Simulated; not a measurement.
**C2H4N2Te: single points with varied inputs**

How do the results and run time of C2H4N2Te respond when the settings are drawn wide?

Program: an electronic-structure code, Gaussian basis. Level of theory: the settings change from run to run. These are calculated values, not measurements.

**1. The molecule**

An earlier PBE0-D4 in a triple-zeta def2 set relaxation fixed the geometry. Te takes a core potential in def2 sets; no spin-orbit term is included.

SMILES `C=NC(=N)[TeH]`, 9 atoms, charge 0, spin multiplicity 1.

Atoms are counted from 1 here; the program's logs count them from 0.

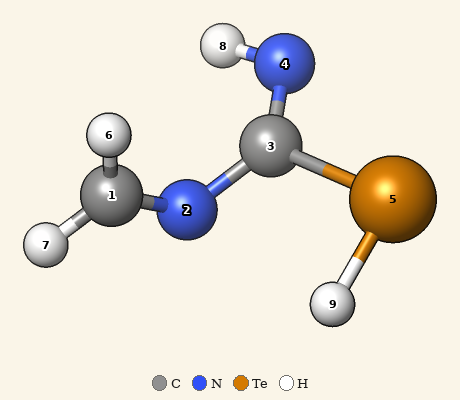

The structure; carbon grey, nitrogen blue, tellurium orange, hydrogen white; atoms are numbered from 1 in the order of the file.

**2. r2SCANh/def2-SVP**

This run has unrestricted orbitals, D3(BJ) with three-body dispersion, relativity set to scalar, the search for lower states set to off.

Contents of in.yaml:

```yaml
crystal:
  periodic: [false, false, false]
  atoms:
    - {symbol: C, position_ang: [0.696400, 0.691427, -1.077291]}
    - {symbol: N, position_ang: [-0.030656, -0.286464, -0.750481]}
    - {symbol: C, position_ang: [-0.175788, -0.633423, 0.586983]}
    - {symbol: N, position_ang: [0.556928, -1.405454, 1.261551]}
    - {symbol: Te, position_ang: [-1.909656, 0.131716, 1.541956]}
    - {symbol: H, position_ang: [1.210506, 1.326914, -0.349185]}
    - {symbol: H, position_ang: [0.819444, 0.923715, -2.133645]}
    - {symbol: H, position_ang: [1.345424, -1.743712, 0.708052]}
    - {symbol: H, position_ang: [-2.424205, 0.948883, 0.195060]}
basis:
  gaussian: {orbitals: def2-SVP}
magnetization: {spin_polarized: true, initial_magnetization: 0}
hamiltonian: {xc: {name: r2SCANh}, dispersion: d3bjatm, pseudopotentials: {relativity: scalar}}
scf: {lower_state_search: off}
```

Launch:

```
dft run in.yaml --threads 4 --pin off --events-out ev --progress --plain --max-ram 10444MiB
```

Output:

```text
Functional definition: r2SCANh
  name "r2SCANh"
  cite "Bursch, Neugebauer, Ehlert & Grimme, J. Chem. Phys. 156, 134105 (2022) doi:10.1063/5.0086040"
  cite "Furness, Kaplan, Ning, Perdew & Sun, J. Phys. Chem. Lett. 11, 8208 (2020) doi:10.1021/acs.jpclett.0c02405"
  cite "Furness, Kaplan, Ning, Perdew & Sun, J. Phys. Chem. Lett. 11, 9248 (2020) doi:10.1021/acs.jpclett.0c03077"
  parent r2scan
  parameter a = 0.1
  parameter k0 = 0.174
  parameter k1 = 0.065
  parameter a1 = 4.9479
  exchange = (1 - a)*r2scan_x(k0 = k0, k1 = k1, a1 = a1) + a*exact_x
  correlation = r2scan_c
these checks for a lower state are left out or cut short: stability, starts, cluster_reference, orbital_swaps, neighbouring_geometries, increment
1116 factors; integrals over basis functions are off by at most 1.5e-3 eV
mean field evaluation 1: about -12400.4621 eV, gradient 4.0e1 eV
mean field evaluation 2: about -12334.1098 eV, gradient 9.0e1 eV
mean field evaluation 4: about -12407.6279 eV, gradient 8.9e0 eV
mean field evaluation 8: about -12408.0580 eV, gradient 3.9e-1 eV
mean field evaluation 16: about -12408.1585 eV, gradient 1.5e-4 eV
mean field -12408.15847718 eV, -455.9914134845 hartree, gradient 6.5e-6 eV, S^2 0.000000; 0 other end points of the search recorded, 0 dependent functions left out
reference -12408.15848678 eV, -455.9914138374 hartree; 27, 27 occupied and 75, 75 virtual orbitals, 1116 factors
Total energy: -12408.22916946 eV, -455.9940113780 hartree
Relativity: scalar
Checks for a lower state left out: stability, starts, cluster_reference, orbital_swaps, neighbouring_geometries, increment
```

Wall time 1.9 s (4 threads of Arm Neoverse V2, shared host).

⟨S²⟩ 0.000.

**3. HF/def2-TZVPP**

Set apart from the defaults: multiplicity 3, atoms shaken by 0.03 Å, the search for lower states set to full.

Contents of in.yaml:

```yaml
crystal:
  periodic: [false, false, false]
  atoms:
    - {symbol: C, position_ang: [0.737634, 0.661537, -1.057706]}
    - {symbol: N, position_ang: [-0.048845, -0.333950, -0.768469]}
    - {symbol: C, position_ang: [-0.143961, -0.672221, 0.586906]}
    - {symbol: N, position_ang: [0.567148, -1.410205, 1.280167]}
    - {symbol: Te, position_ang: [-1.936608, 0.141840, 1.553811]}
    - {symbol: H, position_ang: [1.237643, 1.271750, -0.351897]}
    - {symbol: H, position_ang: [0.819943, 0.920288, -2.142616]}
    - {symbol: H, position_ang: [1.332337, -1.690337, 0.638312]}
    - {symbol: H, position_ang: [-2.413175, 0.919407, 0.175583]}
basis:
  gaussian: {orbitals: def2-TZVPP}
magnetization: {spin_polarized: true, initial_magnetization: 2}
hamiltonian: {xc: {name: HF}}
scf: {lower_state_search: full}
```

The command is unchanged.

Output, shortened:

```text
Functional definition: HF
  name "HF"
  cite "Fock, Z. Phys. 61, 126 (1930) doi:10.1007/BF01340294"
  parent pbe
[...]
1571 factors; their error is unknown
[...]
mean field -12350.17352003 eV, -453.8605056128 hartree, gradient 4.4e-5 eV, S^2 2.211647; 4 other end points of the search recorded, 0 dependent functions left out
reference -12350.17352003 eV, -453.8605056128 hartree; 28, 26 occupied and 202, 204 virtual orbitals, 1571 factors
Total energy: -12350.17352003 eV, -453.8605056128 hartree
```

It took 27 s on 4 threads of Arm Neoverse V2, shared host; peak memory 1 GiB.

⟨S²⟩ 2.212. The spin excess of 0.21 shows a contaminated determinant.

**4. LC-wPBE/def2-TZVP**

This run has atoms shaken by 0.08 Å, finite nuclei.

Contents of in.yaml:

```yaml
crystal:
  periodic: [false, false, false]
  atoms:
    - {symbol: C, position_ang: [0.803945, 0.679730, -1.020302]}
    - {symbol: N, position_ang: [-0.120181, -0.259302, -0.642887]}
    - {symbol: C, position_ang: [-0.240209, -0.575536, 0.557939]}
    - {symbol: N, position_ang: [0.532090, -1.338993, 1.316632]}
    - {symbol: Te, position_ang: [-1.931984, 0.195122, 1.752871]}
    - {symbol: H, position_ang: [1.310323, 1.475503, -0.407543]}
    - {symbol: H, position_ang: [0.692430, 0.779776, -2.210098]}
    - {symbol: H, position_ang: [1.331365, -1.636947, 0.772661]}
    - {symbol: H, position_ang: [-2.510911, 1.009233, 0.171896]}
basis:
  gaussian: {orbitals: def2-TZVP, nuclear_model: gaussian}
hamiltonian: {xc: {name: LC-wPBE}}
output: {forces: true}
```

Same command.

Output, shortened:

```text
Functional definition: LC-wPBE
  name "LC-wPBE"
  cite "Vydrov & Scuseria, J. Chem. Phys. 125, 234109 (2006) doi:10.1063/1.2409292"
  cite "Heyd & Scuseria, J. Chem. Phys. 120, 7274 (2004) doi:10.1063/1.1668634"
  cite "Ernzerhof & Perdew, J. Chem. Phys. 109, 3313 (1998) doi:10.1063/1.476928"
  cite "Perdew, Burke & Ernzerhof, Phys. Rev. Lett. 77, 3865 (1996) doi:10.1103/PhysRevLett.77.3865"
  parent pbe
[...]
1232 factors; their error is unknown
366 factors; integrals over basis functions are off by at most 9.7e-5 eV
[...]
mean field -12408.22134583 eV, -455.9937238647 hartree, gradient 7.6e-5 eV, S^2 0.000000; 0 other end points of the search recorded, 0 dependent functions left out
[...]
reference -12408.22134583 eV, -455.9937238649 hartree; 27, 27 occupied and 171, 171 virtual orbitals, 1232 factors
Total energy: -12408.22134583 eV, -455.9937238649 hartree
Atom 0 at     0.803945     0.679730    -1.020302 Å, force    -4.956175    -2.556875    -2.414053 eV/Å
Atom 1 at    -0.120181    -0.259302    -0.642887 Å, force     4.967569     5.592349    -6.831139 eV/Å
Atom 2 at    -0.240209    -0.575536     0.557939 Å, force     0.380442    -3.295477     9.634909 eV/Å
Atom 3 at     0.532090    -1.338993     1.316632 Å, force    -2.065001     1.964145    -1.643138 eV/Å
Atom 4 at    -1.931984     0.195122     1.752871 Å, force     0.188395     0.712484    -3.454968 eV/Å
Atom 5 at     1.310323     1.475503    -0.407543 Å, force    -0.387356    -1.363459    -0.239443 eV/Å
Atom 6 at     0.692430     0.779776    -2.210098 Å, force     1.068041     0.170579     2.888733 eV/Å
Atom 7 at     1.331365    -1.636947     0.772661 Å, force     0.281510    -0.229828    -0.283989 eV/Å
Atom 8 at    -2.510911     1.009233     0.171896 Å, force     0.522575    -0.993918     2.343088 eV/Å
Dipole moment:     0.256191     0.531626    -0.457901 e Å
```

Run time: 2.4 s. Hardware: 4 threads of Arm Neoverse V2, shared host; peak memory 0.33 GiB.

Largest force 10.190 eV/Å, dipole 3.59 D.

**5. wPBEh/def2-SVPD**

Options: charge +1, multiplicity 2.

Contents of in.yaml:

```yaml
crystal:
  periodic: [false, false, false]
  atoms:
    - {symbol: C, position_ang: [0.696400, 0.691427, -1.077291]}
    - {symbol: N, position_ang: [-0.030656, -0.286464, -0.750481]}
    - {symbol: C, position_ang: [-0.175788, -0.633423, 0.586983]}
    - {symbol: N, position_ang: [0.556928, -1.405454, 1.261551]}
    - {symbol: Te, position_ang: [-1.909656, 0.131716, 1.541956]}
    - {symbol: H, position_ang: [1.210506, 1.326914, -0.349185]}
    - {symbol: H, position_ang: [0.819444, 0.923715, -2.133645]}
    - {symbol: H, position_ang: [1.345424, -1.743712, 0.708052]}
    - {symbol: H, position_ang: [-2.424205, 0.948883, 0.195060]}
basis:
  gaussian: {orbitals: def2-SVPD}
total_charge: 1
magnetization: {spin_polarized: true, initial_magnetization: 1}
hamiltonian: {xc: {name: wPBEh}}
output: {forces: true}
```

Launched as before.

Output, shortened:

```text
Functional definition: wPBEh
  name "wPBEh"
  cite "Heyd, Scuseria & Ernzerhof, J. Chem. Phys. 118, 8207 (2003) doi:10.1063/1.1564060"
  cite "Krukau, Vydrov, Izmaylov & Scuseria, J. Chem. Phys. 125, 224106 (2006) doi:10.1063/1.2404663"
  cite "Heyd & Scuseria, J. Chem. Phys. 120, 7274 (2004) doi:10.1063/1.1668634"
  cite "Ernzerhof & Perdew, J. Chem. Phys. 109, 3313 (1998) doi:10.1063/1.476928"
  cite "Perdew, Burke & Ernzerhof, Phys. Rev. Lett. 77, 3865 (1996) doi:10.1103/PhysRevLett.77.3865"
  parent pbe
[...]
1555 factors; integrals over basis functions are off by at most 1.0e-3 eV
142 factors; integrals over basis functions are off by at most 8.1e-6 eV
[...]
mean field -12393.41744550 eV, -455.4496905621 hartree, gradient 2.0e-5 eV, S^2 0.763759; 3 other end points of the search recorded, 0 dependent functions left out
[...]
reference -12393.41749511 eV, -455.4496923852 hartree; 27, 26 occupied and 120, 121 virtual orbitals, 1555 factors
Total energy: -12393.41749511 eV, -455.4496923852 hartree
Atom 0 at     0.696400     0.691427    -1.077291 Å, force     0.237599     0.354036    -0.375382 eV/Å
Atom 1 at    -0.030656    -0.286464    -0.750481 Å, force    -0.566425    -0.234214     0.807243 eV/Å
Atom 2 at    -0.175788    -0.633423     0.586983 Å, force     0.625718    -0.029245    -1.327340 eV/Å
Atom 3 at     0.556928    -1.405454     1.261551 Å, force    -0.415314     0.086697     0.545798 eV/Å
Atom 4 at    -1.909656     0.131716     1.541956 Å, force    -0.177778    -0.199747     0.641695 eV/Å
Atom 5 at     1.210506     1.326914    -0.349185 Å, force     0.141259     0.158604     0.147289 eV/Å
Atom 6 at     0.819444     0.923715    -2.133645 Å, force     0.071665     0.019227    -0.247504 eV/Å
Atom 7 at     1.345424    -1.743712     0.708052 Å, force     0.189791    -0.254896     0.048696 eV/Å
Atom 8 at    -2.424205     0.948883     0.195060 Å, force    -0.106516     0.099538    -0.240495 eV/Å
Dipole moment:     0.148252     0.462108    -0.306600 e Å
```

Run time: 6 s. Hardware: 4 threads of Arm Neoverse V2, shared host; peak memory 0.59 GiB.

Largest force 1.468 eV/Å, ⟨S²⟩ 0.764.

**6. B97/ANO-RCC-VTZP**

This run has charge -1, multiplicity 2.

Changes to in.yaml since step 5:

```diff
@@ -13,6 +13,6 @@
 basis:
-  gaussian: {orbitals: def2-SVPD}
-total_charge: 1
+  gaussian: {orbitals: ANO-RCC-VTZP}
+total_charge: -1
 magnetization: {spin_polarized: true, initial_magnetization: 1}
-hamiltonian: {xc: {name: wPBEh}}
+hamiltonian: {xc: {name: B97}}
 output: {forces: true}
```

Launched as before.

Output, shortened:

```text
Functional definition: B97
  name "B97"
  cite "Becke, J. Chem. Phys. 107, 8554 (1997) doi:10.1063/1.475007"
[...]
      + integral(e_c_pw_opposite_spin*poly(b97_u_opposite, cos0, cos1, cos2))
1874 factors; their error is unknown
[...]
mean field -189984.18762883 eV, -6981.7901194521 hartree, gradient 1.5e-5 eV, S^2 0.754281; 6 other end points of the search recorded, 0 dependent functions left out
[...]
reference -189984.18769710 eV, -6981.7901219609 hartree; 42, 41 occupied and 202, 203 virtual orbitals, 1874 factors
Total energy: -189984.18769710 eV, -6981.7901219609 hartree
Relativity: scalar
Atom 0 at     0.696400     0.691427    -1.077291 Å, force     1.842260     2.957227    -1.129195 eV/Å
Atom 1 at    -0.030656    -0.286464    -0.750481 Å, force    -1.638382    -3.630390     2.511701 eV/Å
Atom 2 at    -0.175788    -0.633423     0.586983 Å, force     0.809806     0.488384    -3.737812 eV/Å
Atom 3 at     0.556928    -1.405454     1.261551 Å, force     0.359482    -0.814098     1.263738 eV/Å
Atom 4 at    -1.909656     0.131716     1.541956 Å, force    -1.646874     0.454972     1.864086 eV/Å
Atom 5 at     1.210506     1.326914    -0.349185 Å, force     0.157442     0.027073    -0.070805 eV/Å
Atom 6 at     0.819444     0.923715    -2.133645 Å, force    -0.047182     0.242430    -0.036246 eV/Å
Atom 7 at     1.345424    -1.743712     0.708052 Å, force     0.001072     0.131767    -0.191814 eV/Å
Atom 8 at    -2.424205     0.948883     0.195060 Å, force     0.162375     0.142635    -0.473653 eV/Å
Dipole moment:    -0.282290     0.141421     0.222750 e Å
```

Wall time 45 s (4 threads of Arm Neoverse V2, shared host); peak memory 1.6 GiB.

Largest force 4.709 eV/Å, ⟨S²⟩ 0.754.

[end of part 1 of 2]
